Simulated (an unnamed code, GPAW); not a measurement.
**Accuracy in the optics of ZnCl2 (model structure)**

Aim: to see which settings the spectrum of ZnCl2 (model structure) depends on. The structure is a model built here, which may or may not match a known phase. The cell is first relaxed with the unnamed code.

Calculated with GPAW 26.7.0; DFT, LDA, plane-wave PAW (GPAW data sets), scalar-relativistic, RPA, optical limit.

**1. Set-up**

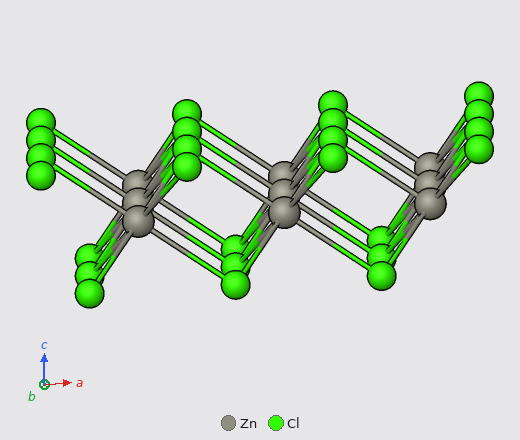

The starting structure, seen nearly edge on (zinc grey, chlorine green). 3×3×1 cells are drawn. Bonds to atoms that aren't drawn are left out. Some periodic images of atoms are drawn too.

The cell holds 3 atoms: 1 Zn and 2 Cl. Cell: a = 3.631 Å, b = 3.631 Å, c = 29.289 Å, α = 90.0°, β = 90.0°, γ = 60.0°. All Cd replaced by Zn in a single layer of CdCl2. Vacuum lies along c. The height across the vacuum is the one that the program set for its solve, not the one typed.

**2. Relaxation**

The structure was built or cut out here, so it is relaxed before any spectrum is computed.

This step: DFT, LDA, plane-wave PAW, default files, scalar-relativistic, relaxation (unnamed code).

File input.yaml:

```yaml
crystal:
  lattice:
    - [3.630948274, 0.0, 0.0]
    - [1.815474137, 3.1444934452, 0.0]
    - [0.0, 0.0, 18.91]
  atoms:
    - { symbol: Zn, position: [0.6666666667, 0.6666666667, 0.5] }
    - { symbol: Cl, position: [0.0, 0.0, 0.5725656] }
    - { symbol: Cl, position: [0.3333333333, 0.3333333333, 0.4274344] }
  periodic: [true, true, false]
kpoints:
  mp_grid: { grid: [7, 7, 1] }
scf:
  occupations: { method: fermi_dirac, width: 0.05 }
hamiltonian:
  xc: lda
output:
  forces: true
  stress: true
  write_density: true
  write_potential: true
  elf: true
  volumetric_format: npy
relax:
  f_tol: 0.02
  max_steps: 50
  cell: {}
```

Command:

```sh
dft run input.yaml --threads 1 --pin off --max-ram 4096MiB --backend cpu --events-out ev --progress --plain --runs-dir out
```

Numbers of over 12 decimals in the logs are rounded to 6 here.

Output:

```text
[...]
F+E_penalty+E_count = -5337.58845569 eV   max|allowed force component| = 1.723e-4 eV/Å   (the final SCF, on the basis selected at the relaxed cell)
  cell:  # Å, volume = 305.6980 Å³
    - [3.471600, 0, 0]
    - [1.735800, 3.006494, 0]
    - [0, 0, 29.288861984]
  atoms:
    - { symbol: Zn, position: [0.666667, 0.666667, 0.322819] }
    - { symbol: Cl, position: [-2.4609171619772584e-19, 0, 0.368846] }
    - { symbol: Cl, position: [0.333333, 0.333333, 0.276792] }
[key lines of the parts left out:]
SCF converged after 7 iterations
Free energy (F): -5337.588456 eV
Fermi energy:    -5.485360 eV
P = ½ c Tr σ = -0.0048 N/m
```

Elapsed: 14 s, on 1 thread of Arm Neoverse V2, shared host; peak memory 0.43 GiB.

With the open boundary the program solves in a cell lengthened to 29.3 Å along the normal; volumes below are of that cell.

Step by step:

```tsv
step	energy less that of the first step (eV)	largest force component (eV/Å)	volume (Å³)
1	0.0000	0.6435	334.41
2	-0.1115	0.0384	322.92
3	-0.1410	0.1204	308.89
4	-0.1439	0.0220	305.90
5	-0.1439	0.0003	305.70
6*	-0.1430	0.0002	305.70
```

Relaxation steps marked * repeat the geometry before them on a plane-wave basis chosen anew for their cell, so energy and pressure can jump there.

The run keeps the 12 symmetry operations that it works with, so distortions that break them were not tested.

```tsv
cell as run	before	after	change
a (Å)	3.631	3.472	-4.4 %
b (Å)	3.631	3.472	-4.4 %
```

The atoms that moved most (Å, along periodic axes as changes of fractional coordinates times the final cell, across vacuum about the mean position):

```tsv
atom	dx	dy	dz	length
Cl3	0.000	0.000	0.024	0.024
Cl2	0.000	0.000	-0.024	0.024
```

Final coordinates:

```xyz
3
Lattice="3.4716 0.0000 0.0000 1.7358 3.0065 0.0000 0.0000 0.0000 29.2889" Properties=species:S:1:pos:R:3
Zn    3.4716    2.0043    9.4550
Cl    0.0000    0.0000   10.8031
Cl    1.7358    1.0022    8.1069
```

The relaxation ends with a largest force component of 1.7e-4 eV/Å.

**3. Ground state**

The self-consistent density comes first; it also tells whether there is a gap, which decides the occupations and the need for a Drude term.

This step: DFT, LDA, plane-wave PAW (GPAW data sets), scalar-relativistic, ground state (GPAW 26.7.0).

The cell differs from the one that the last finished run ended in (c 29.289 → 18.910 Å).

File gs.py:

```python
from ase import Atoms
from ase.dft.bandgap import bandgap
from gpaw import GPAW, PW, FermiDirac

atoms = Atoms(['Zn', 'Cl', 'Cl'],
              cell=[[3.471600225304, 0.000000000029, 0.000000000000],
                    [1.735800112627, 3.006493986911, 0.000000000000],
                    [0.000000000000, 0.000000000000, 18.910000000000]],
              scaled_positions=[[0.666666666667, 0.666666666667, 0.500000000000],
                                [1.000000000000, 1.000000000000, 0.571288759800],
                                [0.333333333333, 0.333333333333, 0.428711240200]],
              pbc=[True, True, False])
atoms.calc = GPAW(mode=PW(450), xc='LDA', kpts={'size': (7, 7, 1), 'gamma': True},
                  occupations=FermiDirac(0.05), maxiter=150, txt='gs.txt')
print('energy (eV)', atoms.get_potential_energy())
print('Fermi level (eV)', atoms.calc.get_fermi_level())
print('valence electrons', atoms.calc.get_number_of_electrons())
print('gap (eV)', bandgap(atoms.calc, output=None)[0])
print('direct gap (eV)', bandgap(atoms.calc, direct=True, output=None)[0])
atoms.calc.write('gs.gpw')
```

Command:

```sh
OMP_NUM_THREADS=1 python gs.py
```

Output:

```text
__  _  _
 | _ |_)|_||  |
 |__||  | ||/\| - 26.7.0

Versions:
  Python: 3.12.14
  ASE:    3.29.0
  Numpy:  2.5.5
  Scipy:  1.18.1
  Libxc:  7.0.0

Input parameters:
  mode=PW(ecut=450.000000),
  kpts=MonkhorstPack(size=(7, 7, 1), gamma=True),
  maxiter=150,
  occupations=Occupations(name='fermi-dirac', width=0.05, fixmagmom=False),
  xc=XC(name='LDA')

Diagonalizing LCAO Hamiltonian
Converting LCAO to pw mode

[...]
|          6 |        -9.665 |     2.000 |
[...]
|         15 |         2.650 |     0.000 |
|         16 |         3.477 |     0.000 |

Gap: 4.653 eV
Transition (v -> c):
  (s=0, k=0, n=12, [0.00, 0.00, 0.00]) -> (s=0, k=0, n=13, [0.00, 0.00, 0.00])
No difference between direct/indirect transitions
vacuum-level: 2.966  # V

--- standard output ---
energy (eV) -9.673459
Fermi level (eV) -2.157030
valence electrons 26.0
gap (eV) 4.652802
direct gap (eV) 4.652802
[key lines of the parts left out:]
Converged in 10 steps
Free energy:      -9.673459
dipole moment: (-19.275188, -11.128535, 0.000022)  # |e|*Ang
```

Read-outs, printed or worked out from the files:

| Quantity | Value |
| --- | --- |
| energy | -9.673 eV |
| Fermi energy | -2.157 eV |
| gap on the k-mesh | 4.653 eV |
| direct gap on the mesh | 4.653 eV |
| electrons | 26 |

There is a gap, 4.65 eV on this mesh (points off the mesh can give less), so no carriers' term is needed.

**4. Bands for the response**

At the fixed density, many empty bands are solved on the mesh of the response, since the spectrum sums over them.

This step: DFT, LDA, plane-wave PAW (GPAW data sets), scalar-relativistic, bands at fixed density (GPAW 26.7.0).

File nscf.py:

```python
from ase.dft.bandgap import bandgap
from gpaw import GPAW, FermiDirac

calc = GPAW('gs.gpw').fixed_density(kpts={'size': (24, 24, 1), 'gamma': True}, nbands=54, convergence={'bands': 48},
                                    occupations=FermiDirac(0.001), txt='nscf.txt')
print('gap (eV)', bandgap(calc, output=None)[0])
print('direct gap (eV)', bandgap(calc, direct=True, output=None)[0])
print('top band over the Fermi level (eV)', min(calc.get_eigenvalues(kpt=k)[47] for k in range(len(calc.get_ibz_k_points()))) - calc.get_fermi_level())
calc.write('full.gpw', mode='all')
```

Command:

```sh
OMP_NUM_THREADS=1 python nscf.py
```

Output:

```text
Diagonalizing LCAO Hamiltonian
Converting LCAO to pw mode
convergence criteria:
- Maximum integral of absolute [eigenst]ate change: 4e-08 eV^2 / valence electron
maximum number of iterations: 150

SCF iterations
|iter     |      energy | eigst |  dens |
|iter:   1||             | +3.61 |       |
|iter:   2||             | +2.42 |       |
|iter:   3||             | +1.94 |       |
[...]
|iter:  18||             | -6.74 |       |
|iter:  19||             | -7.13 |       |
|iter:  20||             | -7.57c|       |
SCF steps: 20
  __  _  _
 | _ |_)|_||  |
 |__||  | ||/\| - 26.7.0

Versions:
  Python: 3.12.14
  ASE:    3.29.0
  Numpy:  2.5.5
  Scipy:  1.18.1
  Libxc:  7.0.0

Input parameters:
  mode=PW(ecut=450.000000),
  convergence={'bands': 48},
  gpts=array([18, 18, 96]),
  kpts=MonkhorstPack(size=(24, 24, 1), gamma=True),
  maxiter=150,
  nbands=54,
  occupations=Occupations(name='fermi-dirac', width=0.001, fixmagmom=False),
  parallel={},
  xc=XC(name='LDA')

--- standard output ---
gap (eV) 4.584044
direct gap (eV) 4.652802
top band over the Fermi level (eV) 18.174034
```

Numbers from this step:

| Property | Result |
| --- | --- |
| gap on the k-mesh | 4.584 eV |

**5. Dielectric function, RPA**

Local fields let the induced charge screen the field inside the cell, which as a rule lowers ε, most along directions where the density is uneven.

This step: DFT, LDA, plane-wave PAW (GPAW data sets), scalar-relativistic, RPA, optical limit (GPAW 26.7.0).

File df.py:

```python
from gpaw.response.df import DielectricFunction

df = DielectricFunction('full.gpw', frequencies={'type': 'nonlinear', 'domega0': 0.03, 'omega2': 8},
                        ecut=80,
                        eta=0.15,
                        nbands=48,
                        truncation='2D',
                        txt='df.txt')
for direction in ['x', 'z']:
    df.get_polarizability(xc='RPA', direction=direction, filename=f'df_{direction}.csv')
```

Command:

```sh
OMP_NUM_THREADS=1 python df.py
```

Output:

```text
Using integrator: PointIntegrator
NonLinearFrequencyDescriptor(from 0.000 to 38.846 eV, 431 points)
Nonperiodic BCs:  [False False  True]
Using integrator: PointIntegrator
NonLinearFrequencyDescriptor(from 0.000 to 38.846 eV, 431 points)
Nonperiodic BCs:  [False False  True]

Calculating chi0 body with:
    Ground state adapter containing:
    Number of spins: 1
    Number of kpoints: 576
    Number of irreducible kpoints: 61
    Number of completely occupied states: 13
    Number of partially occupied states: 13

    Linear response parametrization:
    q_c: [0.0, 0.0, 0.0]
[...]
Calculating chi0 optical extensions with:
    Ground state adapter containing:
    Number of spins: 1
    Number of kpoints: 576
    Number of irreducible kpoints: 61
    Number of completely occupied states: 13
    Number of partially occupied states: 13

    Linear response parametrization:
    Number of frequency points: 431
    Planewave cutoff: 80.0
    Number of bands: 48
    Number of planewaves: 345
    Broadening (eta): 0.15
Integrating chi0 head and wings.

Symmetries of q_c:
    Direct symmetries (Uq -> q): 6
    Indirect symmetries (TUq -> q): 6
In total 12 allowed symmetries.

61 groups of equivalent kpoints. 89.409722% reduction.

Integral kind: spectral function wings
```

Read-outs, printed or worked out from the files:

```
static polarisability along x : 1.264 Å
strongest absorbance peak     : 7.407 eV
peak absorbance               : 14.79 %
```

The absorbance of the free sheet, E ∥ x has structure finer than the step of the table below, so its rows give means over 1 eV, whole bins alone (the curve runs from 0 to 15.0 eV). Peaks (eV: height): 7.4: 14.7, 10.6: 11.1.

Values under the direct gap are tails of Lorentzian lines. Absorbance of the free sheet, E ∥ x against photon energy; means over each step:

```tsv
photon energy (eV)	absorbance of the free sheet, E ∥ x (%)
1	0.00405
2	0.0173
3	0.0496
4	0.146
5	1.26
6	4.25
7	11.5
8	11.1
9	9.35
10	8.64
11	9.52
12	8.40
13	7.55
14	6.53
```

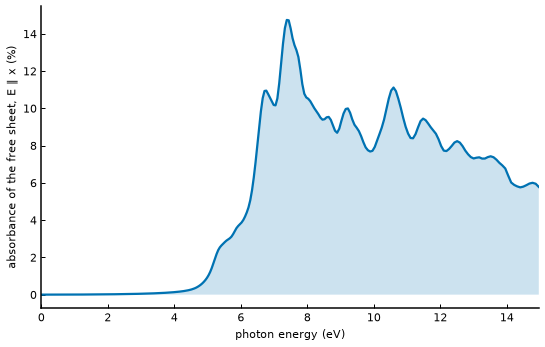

Absorbance of the free sheet, E ∥ x, plotted against photon energy.

**6. Broadening, 0.3 eV**

Only the lines' width or shape changes, not the transitions.

File df.py:

```python
from gpaw.response.df import DielectricFunction

df = DielectricFunction('full.gpw', frequencies={'type': 'nonlinear', 'domega0': 0.03, 'omega2': 8},
                        ecut=80,
                        eta=0.3,
                        nbands=48,
                        truncation='2D',
                        txt='df.txt')
for direction in ['x']:
    df.get_polarizability(xc='RPA', direction=direction, filename=f'df_{direction}.csv')
```

Command:

```sh
OMP_NUM_THREADS=1 python df.py
```

Output:

```text
Using integrator: PointIntegrator
NonLinearFrequencyDescriptor(from 0.000 to 38.846 eV, 431 points)
Nonperiodic BCs:  [False False  True]
Using integrator: PointIntegrator
NonLinearFrequencyDescriptor(from 0.000 to 38.846 eV, 431 points)
Nonperiodic BCs:  [False False  True]

Calculating chi0 body with:
    Ground state adapter containing:
    Number of spins: 1
    Number of kpoints: 576
    Number of irreducible kpoints: 61
    Number of completely occupied states: 13
    Number of partially occupied states: 13

    Linear response parametrization:
    q_c: [0.0, 0.0, 0.0]
[...]
Calculating chi0 optical extensions with:
    Ground state adapter containing:
    Number of spins: 1
    Number of kpoints: 576
    Number of irreducible kpoints: 61
    Number of completely occupied states: 13
    Number of partially occupied states: 13

    Linear response parametrization:
    Number of frequency points: 431
    Planewave cutoff: 80.0
    Number of bands: 48
    Number of planewaves: 345
    Broadening (eta): 0.3
Integrating chi0 head and wings.

Symmetries of q_c:
    Direct symmetries (Uq -> q): 6
    Indirect symmetries (TUq -> q): 6
In total 12 allowed symmetries.

61 groups of equivalent kpoints. 89.409722% reduction.

Integral kind: spectral function wings
```

Read-outs, printed or worked out from the files:

| Quantity | Value |
| --- | --- |
| static polarisability along x | 1.263 Å |
| strongest absorbance peak | 7.455 eV |
| peak absorbance | 12.54 % |

The absorbance of the free sheet has structure finer than the step of the table below, so its rows give means over 1 eV, whole bins alone (the curve runs from 0 to 15.0 eV). Peaks (eV: height): base run 7.4: 14.7, 10.6: 11.1; broadening, 0.3 eV 7.4: 12.5, 10.6: 9.99.

The runs together. The absorbance of the free sheet by photon energy; means over each step:

```tsv
photon energy (eV)	base run (%)	broadening, 0.3 eV (%)
1	0.00405	0.00807
2	0.0173	0.0346
3	0.0496	0.0985
4	0.146	0.285
5	1.26	1.44
6	4.25	4.50
7	11.5	10.4
8	11.1	10.7
9	9.35	9.20
10	8.64	8.74
11	9.52	9.25
12	8.40	8.31
13	7.55	7.50
14	6.53	6.56
```

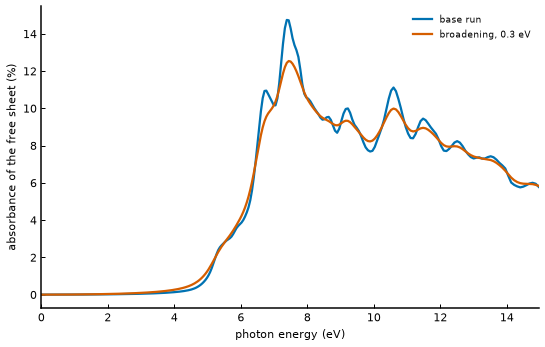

Absorbance of the free sheet against photon energy.

The static polarisability stays at 1.26 Å and the strongest peak goes from 7.41 to 7.45 eV.

**7. Fewer bands**

Against step 5, at the same geometry, the band count changes.

How many empty bands does the window need?

Changes to df.py since step 6:

```diff
@@ -4,4 +4,4 @@
                         ecut=80,
-                        eta=0.3,
-                        nbands=48,
+                        eta=0.15,
+                        nbands=24,
                         truncation='2D',
```

Command:

```sh
OMP_NUM_THREADS=1 python df.py
```

Output:

```text
Using integrator: PointIntegrator
NonLinearFrequencyDescriptor(from 0.000 to 27.822 eV, 381 points)
Nonperiodic BCs:  [False False  True]
Using integrator: PointIntegrator
NonLinearFrequencyDescriptor(from 0.000 to 27.822 eV, 381 points)
Nonperiodic BCs:  [False False  True]

Calculating chi0 body with:
    Ground state adapter containing:
    Number of spins: 1
    Number of kpoints: 576
    Number of irreducible kpoints: 61
    Number of completely occupied states: 13
    Number of partially occupied states: 13

    Linear response parametrization:
    q_c: [0.0, 0.0, 0.0]
[...]
Calculating chi0 optical extensions with:
    Ground state adapter containing:
    Number of spins: 1
    Number of kpoints: 576
    Number of irreducible kpoints: 61
    Number of completely occupied states: 13
    Number of partially occupied states: 13

    Linear response parametrization:
    Number of frequency points: 381
    Planewave cutoff: 80.0
    Number of bands: 24
    Number of planewaves: 345
    Broadening (eta): 0.15
Integrating chi0 head and wings.

Symmetries of q_c:
    Direct symmetries (Uq -> q): 6
    Indirect symmetries (TUq -> q): 6
In total 12 allowed symmetries.

61 groups of equivalent kpoints. 89.409722% reduction.

Integral kind: spectral function wings
```

Read-outs, printed or worked out from the files:

* static polarisability along x: 1.217 Å

The runs together. The absorbance of the free sheet by photon energy; read off at these points:

```tsv
photon energy (eV)	base run (%)	fewer bands (%)
0.0	0	0
1.0	0.00368	0.00368
2.0	0.0167	0.0167
3.0	0.0476	0.0476
4.0	0.134	0.134
5.0	0.959	0.952
6.0	3.83	-
7.0	10.2	-
7.4	14.7	-
8.0	10.5	-
9.0	9.18	-
9.2	9.99	-
10.0	7.85	-
10.6	11.1	-
11.0	8.79	-
12.0	8.08	-
13.0	7.31	-
14.0	6.56	-
```

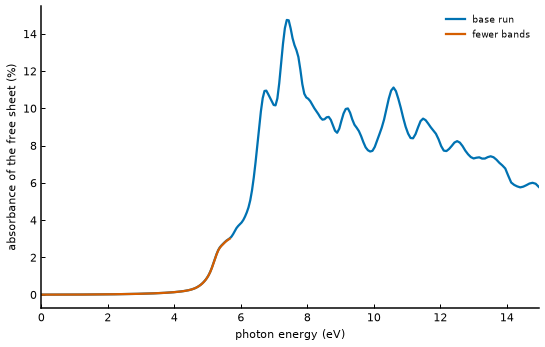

Absorbance of the free sheet against photon energy.

The static polarisability goes from 1.26 to 1.22 Å.

**8. A changed input**

In this try the input is made faulty on purpose, to show what that does.

Changes to df.py since step 7:

```diff
@@ -5,3 +5,3 @@
                         eta=0.15,
-                        nbands=24,
+                        nbands=108,
                         truncation='2D',
```

Command:

```sh
OMP_NUM_THREADS=1 python df.py
```

Output:

```text

--- standard output ---
[traceback left out]
AssertionError: (108, 54)
```

The run ended with an error.

The fault put into the input: more bands than the ground-state file holds.

The cure is to go back to the base run's input.

(Continued in part 2 of 2.)

[Machine, clock and banner lines and Python warnings are left out of the logs.]

[Logs are printed without paths, hosts, clocks, repeated set-up lines and the standing remarks that a program may print on its own settings, such as how far it seeks lower states.]

[Hosts, paths, dates, database ids (printed as entryN), source tags and the programs' standing remarks are cut or masked in the printed files.]
